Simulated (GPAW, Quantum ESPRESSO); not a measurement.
# Near-edge structure at the O K edge of HfPbO3 (Pm-3m)

Do two independent programs agree on the O K edge of HfPbO3 (Pm-3m)? The same cell and functional are run with XSpectra and with GPAW.

Method: core-hole supercells, plane-wave PAW LDA, without spin-orbit coupling (first program; GPAW 26.7.0 follows as the second), in Quantum ESPRESSO 7.5.

## (1) The structure

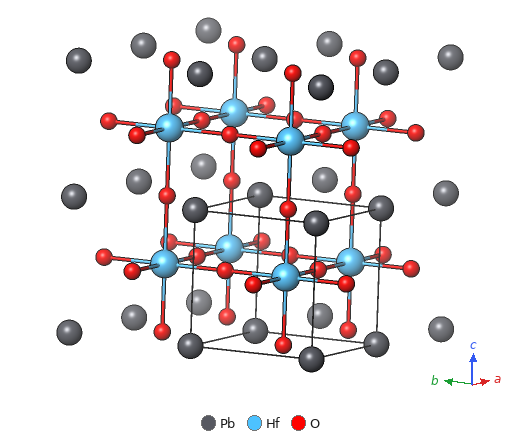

The cell as given, from a free direction (lead dark grey, hafnium blue, oxygen red). 2×2×2 cells are drawn. Some periodic images of atoms are drawn too.

## (2) The field without a hole (Quantum ESPRESSO)

The ground state comes first: it tells whether the system has a gap, which decides how the excited electron is treated.

The PAW data sets are made with ld1.x, with reconstruction data.

File scf.in:

```
&control
   calculation='scf', prefix='x', pseudo_dir='../pp', outdir='tmp', tprnfor=.true.
/
&system
   ibrav=0, nat=5, ntyp=4, nbnd=27
   ecutwfc=50, ecutrho=360
   occupations='smearing', smearing='mv', degauss=0.015
/
&electrons
   conv_thr=5.0e-08, electron_maxstep=120
   mixing_beta=0.5
/
ATOMIC_SPECIES
Pb 1.0 Pb.lda-dn-kjpaw.UPF
Hf 1.0 Hf.lda-spn-kjpaw.UPF
O3 1.0 O.lda-n-kjpaw.UPF
O 1.0 O.lda-n-kjpaw.UPF
CELL_PARAMETERS angstrom
  4.15548100 0.00000000 0.00000000
  0.00000000 4.15548100 0.00000000
  0.00000000 0.00000000 4.15548100
ATOMIC_POSITIONS crystal
Pb   0.00000000 0.00000000 0.00000000
Hf   0.50000000 0.50000000 0.50000000
O3   0.50000000 0.50000000 0.00000000
O    0.50000000 0.00000000 0.50000000
O    0.00000000 0.50000000 0.50000000
K_POINTS automatic
7 7 7 0 0 0
```

Started as:

```
$ OMP_NUM_THREADS=1 mpirun --oversubscribe --bind-to none -np 4 pw.x -nk 4 -in scf.in > scf.out
```

The program printed:

```text
     [... banner and references ...]
using ibrav=0 with symmetry is DISCOURAGED, use correct ibrav instead

     G-vector sticks info
     --------------------

     Using Slab Decomposition

     bravais-lattice index     =            0
     lattice parameter (alat)  =       7.8527  a.u.
     unit-cell volume          =     484.2398 (a.u.)^3
     number of atoms/cell      =            5
     number of atomic types    =            4
     number of electrons       =        44.00
     number of Kohn-Sham states=           27
     kinetic-energy cutoff     =      50.0000  Ry
     charge density cutoff     =     360.0000  Ry
     scf convergence threshold =      5.0E-08
     mixing beta               =       0.5000
     number of iterations used =            8  plain     mixing
     Exchange-correlation= SLA  PZ   NOGX NOGC
                           (   1   1   0   0   0   0   0)

     celldm(1)=   7.852721  celldm(2)=   0.000000  celldm(3)=   0.000000
     celldm(4)=   0.000000  celldm(5)=   0.000000  celldm(6)=   0.000000

     crystal axes: (cart. coord. in units of alat)
               a(1) = (   1.000000   0.000000   0.000000 )
               a(2) = (   0.000000   1.000000   0.000000 )
               a(3) = (   0.000000   0.000000   1.000000 )

     reciprocal axes: (cart. coord. in units 2 pi/alat)
               b(1) = (  1.000000  0.000000  0.000000 )
               b(2) = (  0.000000  1.000000  0.000000 )
               b(3) = (  0.000000  0.000000  1.000000 )

     PseudoPot. #1 for Pb:     Pseudo is Projector augmented-wave + core cor, Zval = 14.0

     PseudoPot. #2 for Hf:     Pseudo is Projector augmented-wave + core cor, Zval = 12.0

     ../pp/O.lda-n-kjpaw.UPF
     Pseudo is Projector augmented-wave + core cor, Zval =  6.0
     Shape of augmentation charge: PSQ
     Using radial grid of 1095 points,  4 beta functions with:
                l(1) =   0
                l(2) =   0
                l(3) =   1
                l(4) =   1
     Q(r) pseudized with 0 coefficients

     ../pp/O.lda-n-kjpaw.UPF
     Pseudo is Projector augmented-wave + core cor, Zval =  6.0
     Shape of augmentation charge: PSQ
     Using radial grid of 1095 points,  4 beta functions with:
                l(1) =   0
                l(2) =   0
                l(3) =   1
                l(4) =   1
     Q(r) pseudized with 0 coefficients

     atomic species   valence    mass     pseudopotential
     Pb               14.00     1.00000     Pb( 1.00)
     Hf               12.00     1.00000     Hf( 1.00)
     O3                6.00     1.00000     O ( 1.00)
     O                 6.00     1.00000     O ( 1.00)

     16 Sym. Ops., with inversion, found

   Cartesian axes

     site n.     atom                  positions (alat units)
         1        Pb     tau(   1) = (   0.0000000   0.0000000   0.0000000  )
         2        Hf     tau(   2) = (   0.5000000   0.5000000   0.5000000  )
         3        O3     tau(   3) = (   0.5000000   0.5000000   0.0000000  )
         4        O      tau(   4) = (   0.5000000   0.0000000   0.5000000  )
         5        O      tau(   5) = (   0.0000000   0.5000000   0.5000000  )

     number of k points=    40  Marzari-Vanderbilt smearing, width (Ry)=  0.0150
                       cart. coord. in units 2pi/alat
        k(    1) = (   0.0000000   0.0000000   0.0000000), wk =   0.0058309
        k(    2) = (   0.0000000   0.0000000   0.1428571), wk =   0.0116618
        k(    3) = (   0.0000000   0.0000000   0.2857143), wk =   0.0116618
        k(    4) = (   0.0000000   0.0000000   0.4285714), wk =   0.0116618
        k(    5) = (   0.0000000   0.1428571   0.1428571), wk =   0.0466472
[...]
k(   38) = (   0.4285714   0.4285714   0.1428571), wk =   0.0466472
        k(   39) = (   0.2857143   0.4285714   0.2857143), wk =   0.0932945
        k(   40) = (   0.4285714   0.4285714   0.2857143), wk =   0.0466472

[...]
total energy              =   -1649.17767636 Ry
     estimated scf accuracy    <       0.03644385 Ry

     iteration #  4     ecut=    50.00 Ry     beta= 0.50
     Davidson diagonalization with overlap
     ethr =  8.28E-05,  avg # of iterations =  7.4

     WARNING: integrated charge=    44.00003458, expected=    44.00000000

     total energy              =   -1649.20749822 Ry
     estimated scf accuracy    <       0.04944686 Ry

     iteration #  5     ecut=    50.00 Ry     beta= 0.50
     Davidson diagonalization with overlap
     ethr =  8.28E-05,  avg # of iterations =  1.2

     WARNING: integrated charge=    44.00003254, expected=    44.00000000

     total energy              =   -1649.20648358 Ry
     estimated scf accuracy    <       0.01033318 Ry

[...]
WARNING: integrated charge=    44.00001898, expected=    44.00000000

[...]
WARNING: integrated charge=    44.00001298, expected=    44.00000000

[...]
total energy              =   -1649.21135924 Ry
[...]
iteration # 12     ecut=    50.00 Ry     beta= 0.50
     Davidson diagonalization with overlap
     ethr =  1.60E-09,  avg # of iterations =  5.4

     total energy              =   -1649.21136000 Ry
     estimated scf accuracy    <       0.00000028 Ry

     iteration # 13     ecut=    50.00 Ry     beta= 0.50
     Davidson diagonalization with overlap
     ethr =  6.31E-10,  avg # of iterations =  2.5

     total energy              =   -1649.21135999 Ry
     estimated scf accuracy    <       0.00000008 Ry

     iteration # 14     ecut=    50.00 Ry     beta= 0.50
     Davidson diagonalization with overlap
     ethr =  1.76E-10,  avg # of iterations =  5.3

     End of self-consistent calculation

          k = 0.0000 0.0000 0.0000 (  2945 PWs)   bands (ev):

   -50.5713 -19.3434 -19.3434 -19.3434  -7.5125  -6.8539  -6.8539  -6.3107
    -6.3107  -6.3107  -6.0953  -6.0953   2.9804   6.5645   6.5645   6.5645
     8.2542   8.2542   8.2542   8.7050   8.7050   8.7050  13.3756  13.3756
    13.3756  15.5972  15.5972

          k = 0.0000 0.0000 0.1429 (  2893 PWs)   bands (ev):

   -50.5711 -19.3687 -19.3424 -19.3424  -7.4219  -6.8211  -6.7815  -6.3145
    -6.3145  -6.3102  -6.1298  -6.0702   2.7968   6.6025   6.6025   6.6541
[...]
13.7498  14.5793  15.5267

          k = 0.0000 0.0000 0.2857 (  2890 PWs)   bands (ev):

[...]
14.3224  14.3224  15.6492

          k = 0.0000 0.0000 0.4286 (  2882 PWs)   bands (ev):

[...]
14.3736  14.3736  16.2353

          k = 0.0000 0.1429 0.1429 (  2895 PWs)   bands (ev):

[...]
13.8516  14.5909  14.8795

[...]
k = 0.4286 0.4286 0.1429 (  2878 PWs)   bands (ev):

[...]
14.0932  15.8117  15.8222

          k = 0.2857 0.4286 0.2857 (  2903 PWs)   bands (ev):

[...]
14.8079  15.7793  16.4364

          k = 0.4286 0.4286 0.2857 (  2902 PWs)   bands (ev):

   -50.5696 -19.4616 -19.4615 -19.4161  -6.7493  -6.5357  -6.5288  -6.3027
    -6.2853  -5.8288  -5.7021  -5.6877   2.4106   5.1180   5.1827   5.2335
     5.5684   6.2722   6.3218   8.8488   8.8501   9.1818  13.6585  14.1959
    14.6478  16.3602  16.3778

     the Fermi energy is    10.5899 ev

!    total energy              =   -1649.21136002 Ry
     total all-electron energy =    -72330.093216 Ry
     estimated scf accuracy    <       0.00000002 Ry
     smearing contrib. (-TS)   =       0.00000000 Ry
     internal energy E=F+TS    =   -1649.21136002 Ry

     The total energy is F=E-TS. E is the sum of the following terms:
     one-electron contribution =     -60.44061912 Ry
     hartree contribution      =      63.09733746 Ry
     xc contribution           =     -95.42258413 Ry
     ewald contribution        =    -254.86936485 Ry
     one-center paw contrib.   =   -1301.57612938 Ry

     convergence has been achieved in  14 iterations

     Forces acting on atoms (cartesian axes, Ry/au):

     atom    1 type  1   force =     0.00000000    0.00000000    0.00000000
     atom    2 type  2   force =     0.00000000    0.00000000    0.00000000
     atom    3 type  3   force =     0.00000000    0.00000000    0.00000000
     atom    4 type  4   force =     0.00000000    0.00000000    0.00000000
     atom    5 type  4   force =     0.00000000    0.00000000    0.00000000

     Total force =     0.000000     Total SCF correction =     0.000000

     XML data file, charge density, pseudopotentials, collected wavefunctions

=------------------------------------------------------------------------------=
   JOB DONE.
=------------------------------------------------------------------------------=
```

It took 26 s on 4 MPI ranks of Arm Neoverse V1, shared host; peak memory 0.14 GiB; 1.7 min of CPU time.

Absorbing atoms carry a label of their own (element plus a letter or digit), as the spectrum program needs them as separate species.

The mesh shows a gap of 2.58 eV, so the hole is first treated in a charged cell, without the excited electron.

## (3) Spectrum without a core hole, O atom 3 (Quantum ESPRESSO)

Without a hole the spectrum is the empty density of states of the right symmetry on the absorber, weighted by matrix elements. It needs only the small cell and serves as the baseline.

The absorber has 2 Hf at 2.08 Å (linear, site symmetry 4/mmm).

File xspectra.in:

```
&input_xspectra
   calculation='xanes_dipole', edge='K'
   prefix='x', outdir='tmp', xiabs=3, xe0=10.4823
   xonly_plot=.false., x_save_file='xanes.sav'
   xniter=3000, xcheck_conv=20, xerror=0.005
   xcoordcrys=.false., xepsilon(1)=1, xepsilon(2)=0, xepsilon(3)=0
/
&plot
   xnepoint=413, xemin=-10, xemax=45, terminator=.true., cut_occ_states=.true.
   xgamma=0.4
/
&pseudos
   filecore='../O.wfc'
/
&cut_occ
   cut_desmooth=0.1, cut_stepl=0.05, cut_stepu=0.05, cut_ierror=1e-5
/
6 6 6 0 0 0
```

Started as:

```
$ OMP_NUM_THREADS=1 mpirun --oversubscribe --bind-to none -np 4 xspectra.x -nk 4 -in xspectra.in > xspectra.out
```

The program printed:

```text
     [... banner and references ...]
Reading input_file

     calculation: xanes_dipole

     xepsilon  [cartesian coordinates]:   1.000000   0.000000   0.000000

     xonly_plot: FALSE
        => complete calculation: Lanczos + spectrum plot

     filecore (core-wavefunction file): ../O.wfc

     main plot parameters:
        cut_occ_states: TRUE
        gamma_mode:  constant
        -> using xgamma [eV]:  0.40
        xemin [eV]: -10.00
        xemax [eV]:  45.00
        xnepoint:  413
        xe0 [eV]:  10.482300 (energy zero read in input file)

[...]
Results of STEP 1 successfully written in x_save_file
     x_save_file name:
     ->  xanes.sav
     x_save_file version:  2

     ... End STEP 1 ...

     ... Begin STEP 2 ...

     The spectrum is calculated using the following parameters:
        xe0 [eV]:   10.4823
        the occupied states are elimintate from the spectrum
        xemin [eV]: -10.00
        xemax [eV]:  45.00
        xnepoint:  413
        constant broadening parameter [eV]:    0.400
        Core level energy [eV]:  -543.1
         (from electron binding energy of neutral atoms in X-ray data booklet)

     Cross-section successfully written in xanes.dat

     ... End STEP 2 ...

                                END JOB XSpectra
```

Run time: 65 s. Hardware: 4 MPI ranks; peak memory 0.11 GiB.

The O K spectrum, O atom 3, no core hole (energy from the lowest empty level; intensity scaled to a mean of 1 over the first 20 eV; the points at xe0, where the cut of filled states can leave a spike, are interpolated):

```csv
E (eV),intensity
-2.0,0.05
-0.5,0.12
1.0,0.65
2.5,2.05
4.0,1.33
5.5,0.49
7.0,0.39
8.5,0.82
10.0,1.98
11.5,1.48
13.0,0.76
14.5,0.64
16.0,1.10
17.5,1.05
19.0,0.67
20.5,0.35
22.0,0.33
23.5,0.35
25.0,0.51
26.5,0.46
28.0,0.52
29.5,0.70
31.0,1.19
```

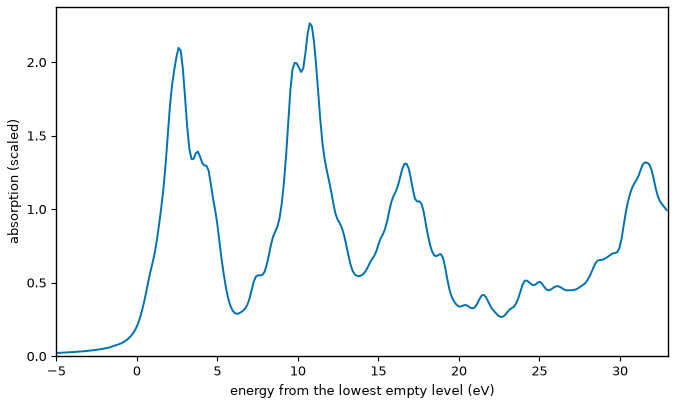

The O K edge, O atom 3, no core hole: main maxima at 2.6, 9.8 and 10.7 eV.

Main maxima below 24 eV (height): 2.6 eV (2.10), 3.8 eV (1.39), 9.8 eV (2.00), 10.7 eV (2.26), 16.7 eV (1.31) and 21.5 eV (0.42). A K edge sees empty p states; the first features are O p mixed into the empty d states of the Hf neighbours, and the broad ones above probably into the cations' higher empty bands.

## (4) Another broadening

The final state's lifetime shortens with energy, so measured features broaden above the edge; the saved Lanczos coefficients are redrawn with a width that grows.

File xspectra_plot.in:

```
&input_xspectra
   calculation='xanes_dipole', edge='K'
   prefix='x', outdir='tmp', xiabs=3, xe0=10.4823
   xonly_plot=.true., x_save_file='xanes.sav'
   xniter=3000, xcheck_conv=20, xerror=0.005
   xcoordcrys=.false., xepsilon(1)=1, xepsilon(2)=0, xepsilon(3)=0
/
&plot
   xnepoint=413, xemin=-10, xemax=45, terminator=.true., cut_occ_states=.true.
   gamma_mode='variable', gamma_energy(1)=4, gamma_energy(2)=25, gamma_value(1)=0.3, gamma_value(2)=2.5
/
&pseudos
   filecore='../O.wfc'
/
&cut_occ
   cut_desmooth=0.1, cut_stepl=0.05, cut_stepu=0.05, cut_ierror=1e-5
/
6 6 6 0 0 0
```

Started as:

```
$ OMP_NUM_THREADS=1 xspectra.x -in xspectra_plot.in > xspectra_plot.out
```

The program printed:

```text
     [... banner and references ...]
Reading input_file
     -------------------------------------------------------------------------

     calculation: xanes_dipole

     xonly_plot: TRUE
        => only the spectrum plot

     main plot parameters:
        cut_occ_states: TRUE
        gamma_mode:  variable
        -> first, constant up to point ( 4.00, 0.30) [eV]
        -> then, linear up to point (25.00, 2.50) [eV]
        -> finally, constant up to xemax
        xemin [eV]: -10.00
        xemax [eV]:  45.00
        xnepoint:  413
[...]
xemin [eV]: -10.00
        xemax [eV]:  45.00
        xnepoint:  413
        energy-dependent broadening parameter:
         -> first, constant up to point ( 4.00, 0.30) [eV]
         -> then, linear up to point (25.00, 2.50) [eV]
         -> finally, constant up to xemax
        Core level energy [eV]:  -543.1
         (from electron binding energy of neutral atoms in X-ray data booklet)

     Cross-section successfully written in xanes.dat

     -------------------------------------------------------------------------
                                END JOB XSpectra
     -------------------------------------------------------------------------
[key lines of the parts left out:]
Fermi level [eV]:   9.1910
```

The job ended after 4.9 s (1 MPI rank; peak memory 0.05 GiB).

With a Lorentzian half width 0.3 eV up to 4 eV, rising linearly to 2.5 eV at 25 eV (counted from xe0, 1.3 eV below the zero used here), the maxima are 2.6 eV (2.39), 3.8 eV (1.43), 10.5 eV (1.63) and 16.3 eV (0.93).

## (5) Supercell without a hole, the energy reference (Quantum ESPRESSO)

The photon energy needs a difference of total energies, so the cell and mesh of the coming hole run are first run without a hole.

File scf.in:

```
&control
   calculation='scf', prefix='x', pseudo_dir='../pp', outdir='tmp', tprnfor=.true.
/
&system
   ibrav=0, nat=10, ntyp=3, nbnd=48
   ecutwfc=50, ecutrho=360
   occupations='fixed'
/
&electrons
   conv_thr=1.0e-07, electron_maxstep=120
   mixing_beta=0.5
/
ATOMIC_SPECIES
Pb 1.0 Pb.lda-dn-kjpaw.UPF
Hf 1.0 Hf.lda-spn-kjpaw.UPF
O 1.0 O.lda-n-kjpaw.UPF
CELL_PARAMETERS angstrom
  4.15548100 0.00000000 4.15548100
  0.00000000 4.15548100 4.15548100
  -4.15548100 0.00000000 4.15548100
ATOMIC_POSITIONS crystal
Pb   0.00000000 0.00000000 0.00000000
Pb   0.50000000 0.00000000 0.50000000
Hf   0.25000000 0.50000000 0.75000000
Hf   0.75000000 0.50000000 0.25000000
O    0.00000000 0.50000000 0.50000000
O    0.50000000 0.50000000 0.00000000
O    0.50000000 0.00000000 0.00000000
O    0.00000000 0.00000000 0.50000000
O    0.00000000 0.50000000 0.00000000
O    0.50000000 0.50000000 0.50000000
K_POINTS automatic
4 4 4 0 0 0
```

Started as:

```
$ OMP_NUM_THREADS=1 mpirun --oversubscribe --bind-to none -np 4 pw.x -nk 4 -in scf.in > scf.out
```

The program printed:

```text
     [... banner and references ...]
[banner, memory and clock lines left out]
Found identity + ( -0.5000  0.0000 -0.5000) symmetry
     This is a supercell, fractional translations are disabled
     using ibrav=0 with symmetry is DISCOURAGED, use correct ibrav instead

     G-vector sticks info

     bravais-lattice index     =            0
     lattice parameter (alat)  =      11.1054  a.u.
     unit-cell volume          =     968.4796 (a.u.)^3
     number of atoms/cell      =           10
[...]
Forces acting on atoms (cartesian axes, Ry/au):

     atom    1 type  1   force =     0.00000000    0.00000000    0.00000000
     atom    2 type  1   force =    -0.00000000    0.00000000   -0.00000000
     atom    3 type  2   force =    -0.00000000    0.00000000    0.00000000
[...]
atom    9 type  3   force =    -0.00000000   -0.00000000    0.00000000
     atom   10 type  3   force =    -0.00000000   -0.00000000    0.00000000

     Total force =     0.000000     Total SCF correction =     0.000000

     XML data file, charge density, pseudopotentials, collected wavefunctions
[key lines of the parts left out:]
!    total energy              =   -3298.42239694 Ry
convergence has been achieved in  16 iterations
```

The job ended after 41 s (4 MPI ranks; peak memory 0.23 GiB).

Reference energy: -1968202.099 eV with the cores included.

[end of part 1 of 4]

[Banner, clock and machine lines of the logs are left out without a mark of their own.]

[Logs are printed without paths, hosts, clocks, repeated set-up lines and the standing remarks that a program may print on its own settings, such as how far it seeks lower states.]

[Hosts, paths, dates, database ids (printed as entryN), source tags and the programs' standing remarks are cut or masked in the printed files.]

[Lists of maxima count a maximum above −3 eV only where it reaches 4 % of the highest in the window and stands out from its surroundings by 2 % of it (1.5 % where it reaches 55 %); shoulders and weaker maxima are passed over, and of the rest the first, up to two pre-edge ones and the few strongest are named.]
